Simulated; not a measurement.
LiNbO$_{2}$: single-point calculation

The run: single-point calculation of LiNbO$_{2}$ (P2₁, 8 atoms in the cell). Method and program: DFT LDA, scalar-relativistic, plane waves, PAW, no spin polarisation.

The structure derives from an entry of the Crystallography Open Database. It belongs to a series of runs on one base structure; here: mode 7 (224.8 1/cm) frozen in, largest displacement +0.113 A. Figures and captions count atoms from 1; the log counts them from 0 in places.

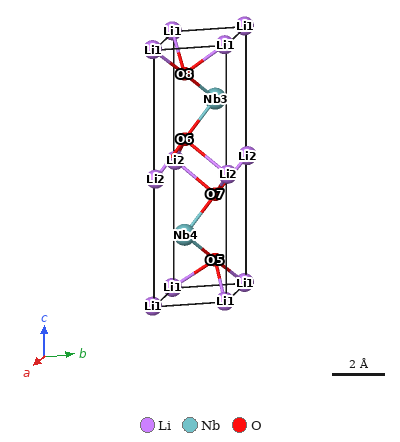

Fig. 1: The input geometry (ball-and-stick view of the cell of the calculation, seen slightly off an axis; atoms are numbered from 1 in the order of the input). An atom can appear more than once, as a periodic image.

### The input
```yaml
crystal:
  lattice:
    - [2.8704455714, 0.0, 0.0]
    - [-1.4352227857, 2.485878785, 0.0]
    - [0.0, 0.0, 10.2260098262]
  atoms:
    - { symbol: Li, position: [-0.0437135777, -0.0320005599, 0.0] }
    - { symbol: Li, position: [0.0437135777, 0.0320005599, 0.5] }
    - { symbol: Nb, position: [0.3333333333, 0.6666666667, 0.75] }
    - { symbol: Nb, position: [0.6666666667, 0.3333333333, 0.25] }
    - { symbol: O, position: [0.3303416492, 0.6644766019, 0.1222436714] }
    - { symbol: O, position: [0.6696583508, 0.3355233981, 0.6222436714] }
    - { symbol: O, position: [0.3363250174, 0.6688567314, 0.3777563286] }
    - { symbol: O, position: [0.6636749826, 0.3311432686, 0.8777563286] }
basis:
  ecutwfc: 420
kpoints:
  mp_grid: { grid: [12, 12, 4] }
hamiltonian:
  xc: lda
scf:
  occupations: { method: gaussian, width: 0.05 }
output:
  forces: true
  stress: true
  eigenvalues: true
  write_density: true
  write_potential: true
  elf: true
  volumetric_format: npy
```

Run on 2 threads of Oxide Virtual Turin-like (Zen 5), 32 GiB of memory available, shared host.

Launched with:
```bash
dft run input.yaml --threads 2 --pin off --max-ram 5120MiB --backend cpu --events-out ev --progress --plain --runs-dir out
```

### Log
```
Engine: dft, x86_64-unknown-linux-gnu
Pseudopotentials: kind: paw
Pseudopotential: Li, paw, valence charge 3, recommended cutoff 420 eV (normal), Li.paw
Pseudopotential: Nb, paw, valence charge 13, recommended cutoff 420 eV (normal), Nb.paw
Pseudopotential: O, paw, valence charge 6, recommended cutoff 420 eV (normal), O.paw
Functional definition: SPW92
  exchange = slater_x
  correlation = pw_c
Crystal: 8 atoms, lattice volume = 72.969 Å³
Basis set: ecut = 420 eV, 1427 PW (Γ)
Bands: 36, of which v1, the nominal top of the filled ones, is band 28 counted from 1 (27 counted from 0)
Symmetry: 2 space group operations
Space group: P21 (ITA 4), of the structure as read, at distance tolerance 4.2e-5 Å
k-points: 222 of 576 (time reversal used)
Non-local potential: Li, projectors of the file, l = 0: 3, l = 1: 2, l = 2: 1
Non-local potential: Nb, projectors of the file, l = 0: 3, l = 1: 2, l = 2: 2, l = 3: 1
Non-local potential: O, projectors of the file, l = 0: 2, l = 1: 2, l = 2: 1
PAW form: soft (Blöchl's): semilocal exchange-correlation on the pseudo side does not see the compensation charge
PAW frozen core: Nb, regenerated for the run's functional, and the local potential with it (the file was generated under x = pbe(κ = 0.804, μ = 0.2195149727645171), c = pbe(β = 0.06672455060314922))
PAW frozen core: O, regenerated for the run's functional, and the local potential with it (the file was generated under x = pbe(κ = 0.804, μ = 0.2195149727645171), c = pbe(β = 0.06672455060314922))
PAW one-centre angular grid: Li, 110 points (default); XC on 64 Gauss nodes
PAW one-centre angular grid: Nb, 590 points (default); XC on 64 Gauss nodes
PAW one-centre angular grid: O, 110 points (default); XC on 64 Gauss nodes
Initial density: superposition of atomic densities (neutral atoms: chi_scale 0, normalization atom), corrected by the library's trained network
Initial wavefunctions: pseudopotential atomic-orbital guess
Functional: x = slater, c = lda
SCF iter   1: F=—  HF=-11519.910176 eV  |F-HF|=—  |Δ(HF+E_count)|=         —  Δρ=2.21e-2  dr2=2.86e-1  ethr=1.77e-3  ⟨swp⟩=6.8  Hψ=36174  notcnv=0  defer=1
preconditioner: auto → Resta (q_TF=auto, 2.611 Å⁻¹)  ε∞=6.0  [insulator: Δε(μ)=1.725 eV  Ē_g=11.633 eV  σ=0.050 eV  W_gap=1.00  n_scr=26 (ndim 8)  ℏωp=26.1 eV  f_vac=0.000  D(μ)=0.00/eV (n_scr^D=0)  ε∞_Penn≈6.0]
SCF iter   2: F=—  HF=-11519.845016 eV  |F-HF|=—  |Δ(HF+E_count)|=   6.52e-2  Δρ=8.31e-3  dr2=4.26e-2  ethr=5.10e-4  ⟨swp⟩=2.0  Hψ=10830  notcnv=0  defer=665
SCF iter   3: F=—  HF=-11519.834273 eV  |F-HF|=—  |Δ(HF+E_count)|=   1.07e-2  Δρ=1.72e-3  dr2=1.58e-3  ethr=7.61e-5  ⟨swp⟩=2.0  Hψ=11052  notcnv=0  defer=690
SCF iter   4: F=—  HF=-11519.833971 eV  |F-HF|=—  |Δ(HF+E_count)|=   3.03e-4  Δρ=2.52e-4  dr2=2.87e-5  ethr=2.82e-6  ⟨swp⟩=2.2  Hψ=10085  notcnv=0  defer=690
SCF iter   5: F=—  HF=-11519.833971 eV  |F-HF|=—  |Δ(HF+E_count)|=   3.03e-7  Δρ=3.78e-5  dr2=6.50e-7  ethr=5.12e-8  ⟨swp⟩=2.2  Hψ=10747  notcnv=0  defer=690
SCF iter   6: F=-11519.833971 eV  HF=-11519.833971 eV  |F-HF|=2.29e-9  |Δ(HF+E_count)|=   1.02e-7  Δρ=5.79e-6  dr2=2.21e-8  ethr=1.79e-10  ⟨swp⟩=12.7  Hψ=52236  notcnv=0
SCF 1 converged in 6 iterations: F = -11519.833971 eV  dr2 = 2.21e-8
  greatest PAW one-centre occupation: 1.000 electrons in one spin orbital (limit 2), on the Li atom at site 1 (counted from 0), in its partial waves of l = 0
SCF converged after 6 iterations
Free energy (F): -11519.833971 eV
Harris-Foulkes:  -11519.833971 eV  (|F-HF|=2.29e-9)
Internal energy: -11519.833971 eV  (E = F + TS)
E sigma→0 (E₀):  -11519.833971 eV
Fermi energy:    14.817936 eV
--- Per-component energies (eV) ---
  E_band       = -301.313265
  E_kinetic    = 1546.021504
  E_local      = -3136.380012  (includes V_loc(G=0)·N_el)
  E_nonlocal   = 378.786552
  E_hartree    = 1068.086079
  E_xc         = -666.825434
  E_vxc        = -834.721436  (∫ρ·V_xc dr)
  E_paw        = -6555.443750  (= ΣΔE_a)
  E_vpaw       = -391.206180  (= ΣTr[D̂ρ^β])
  E_aug_tail   = 0.010246  (compensation charges beyond the density's cutoff)
  E_ewald      = -4155.328230
  E_core_change = 1.239075  (= ΣΔE_core)
  E_smearing   = -0.000000  (= −TS)
  E_closure    = -0.000000  (closes the sum)
  Σ components = -11519.833971   (vs F -11519.833971, Δ=0.00e0)
--- Forces (eV/Å), atoms counted from 1 ---
  atom   1  Li     0.10487397     0.10485083    -0.00346715
  atom   2  Li    -0.10487397    -0.10485083    -0.00346715
  atom   3  Nb    -0.00419525     0.00000083    -0.00049461
  atom   4  Nb     0.00419525    -0.00000083    -0.00049461
  atom   5  O      0.00037112     0.01488423     0.02215045
  atom   6  O     -0.00037112    -0.01488423     0.02215045
  atom   7  O     -0.02944930    -0.01495888    -0.01818884
  atom   8  O      0.02944930     0.01495888    -0.01818884
  max |Σ_I F_I| component: 2.70e-7 eV/Å
--- Stress (GPa, compression-positive) ---
        0.130822       0.094968       0.000000
        0.094968       0.128914      -0.000000
        0.000000      -0.000000       0.221795
  P = ⅓ Tr σ = 0.1605 GPa (1.605 kbar)
--- Band table (eV; the first three rows and the last of 222) ---
  k-point 0: bands = ["-41.6702", "-41.6701", "-30.7059", "-30.7052", "-18.1916", "-18.1909", "-17.1227", "-17.1227", "-17.1227", "-17.1227", "-6.4909", "-6.2786", "-5.1265", "-4.8454", "5.6286", "6.6764", "8.4926", "8.6054", "8.6064", "8.6538", "8.6570", "9.3423", "9.3435", "9.4411", "9.4441", "10.2341", "13.5396", "13.9811", "15.6554", "15.6563", "15.7604", "15.7615", "16.9597", "16.9733", "17.0542", "17.0929"]
  k-point 1: bands = ["-41.6702", "-41.6701", "-30.7058", "-30.7053", "-18.1915", "-18.1910", "-17.1227", "-17.1227", "-17.1227", "-17.1227", "-6.4642", "-6.3154", "-5.0797", "-4.8822", "5.7379", "6.4440", "8.6119", "8.6127", "8.6458", "8.6464", "8.8100", "9.3576", "9.3593", "9.4272", "9.4299", "9.9985", "13.6324", "13.9380", "15.6708", "15.6717", "15.7450", "15.7461", "16.9783", "16.9905", "17.0697", "17.0731"]
  k-point 2: bands = ["-41.6701", "-41.6701", "-30.7055", "-30.7055", "-18.1912", "-18.1912", "-17.1227", "-17.1227", "-17.1227", "-17.1227", "-6.3948", "-6.3948", "-4.9763", "-4.9763", "6.0407", "6.0407", "8.6286", "8.6286", "8.6291", "8.6291", "9.3914", "9.3914", "9.3932", "9.3932", "9.4370", "9.4370", "13.8087", "13.8087", "15.7080", "15.7080", "15.7090", "15.7090", "17.0246", "17.0246", "17.0326", "17.0326"]
  k-point 221: bands = ["-41.4416", "-41.4416", "-30.6688", "-30.6688", "-18.7085", "-18.7085", "-17.7352", "-17.7352", "-17.4531", "-17.4531", "-5.4971", "-5.4971", "-5.1000", "-5.1000", "6.0953", "6.0953", "6.5922", "6.5922", "7.6444", "7.6444", "7.9991", "7.9991", "9.2747", "9.2747", "9.5862", "9.5862", "12.8071", "12.8071", "17.0265", "17.0265", "17.6884", "17.6884", "18.3796", "18.3796", "18.7281", "18.7281"]
```

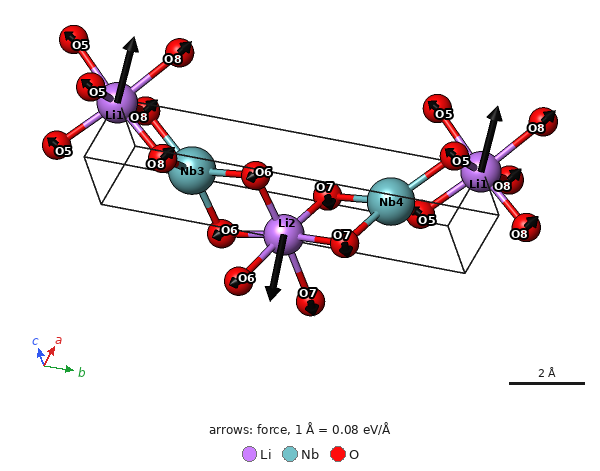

Fig. 2: Forces on the atoms as black arrows (ball-and-stick view of the cell of the calculation, set on other vectors, seen at an oblique angle; bonded neighbours outside the cell are drawn too; atoms are numbered from 1 in the order of the input); the smallest are left out. The largest act on Li1, Li2 (0.15 eV/Å). The geometry is not a stationary point of this energy.

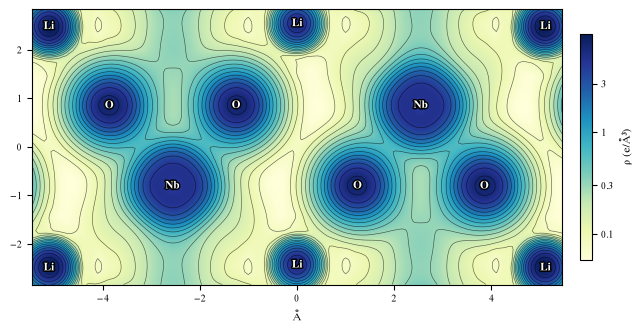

Fig. 3: Valence pseudo-density on the (101) plane of the conventional cell. The section cuts through Li, Nb and O sites. Nb–O (2.11 Å): the density is about 0.66 e/Å³ at the midpoint. Li–O (2.06 Å): the density is about 0.28 e/Å³ at the midpoint. Li–O (2.10 Å): ρ at the midpoint is about 0.26 e/Å³. Away from the nuclei the density in this plane falls to 0.06 e/Å³ at its lowest. The fields are those of the smooth PAW valence density.

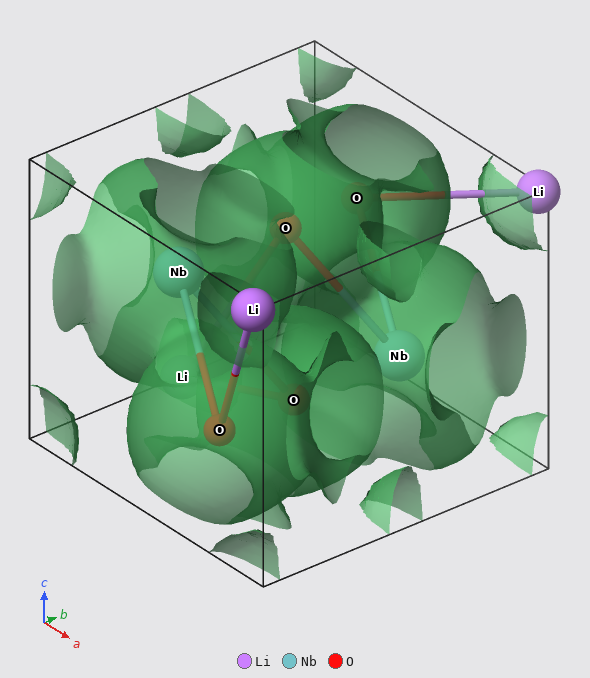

Fig. 4: Isosurface of the valence pseudo-density at 0.4 e/Å³ (green), seen slightly off an axis. Sticks mark near contacts. The outline is the cell set on symmetry axes. At this value the density is joined into sheets; it holds about 85 % of the electrons treated as valence (semicore included). It is pinched off along the Li–O (2.00 Å), Nb–Nb (2.87 Å) and Li–O (2.06 Å) contacts. On the grid the lowest density along these lines, outside the cores, is 0.25 e/Å³ (Li–O, 2.00 Å), 0.65 e/Å³ (Nb–O, 2.10 Å), 0.3 e/Å³ (Nb–Nb, 2.87 Å) and 0.22 e/Å³ (Li–O, 2.06 Å).

### Summary

| quantity | value |
| --- | --- |
| outcome | converged |
| space group (tolerance 0.01 Å) | P2₁ (4) |
| electrons treated | 56 |
| free energy | −11519.8340 eV |
| Fermi energy | 14.818 eV |
| gap on the k-point mesh | 1.67 eV |
| pressure | 0.16 GPa |
| largest force (length of the vector) | 0.148 eV/Å |
| wall time | 21 s (CPU time 41 s) |
| peak memory | 0.71 GiB |
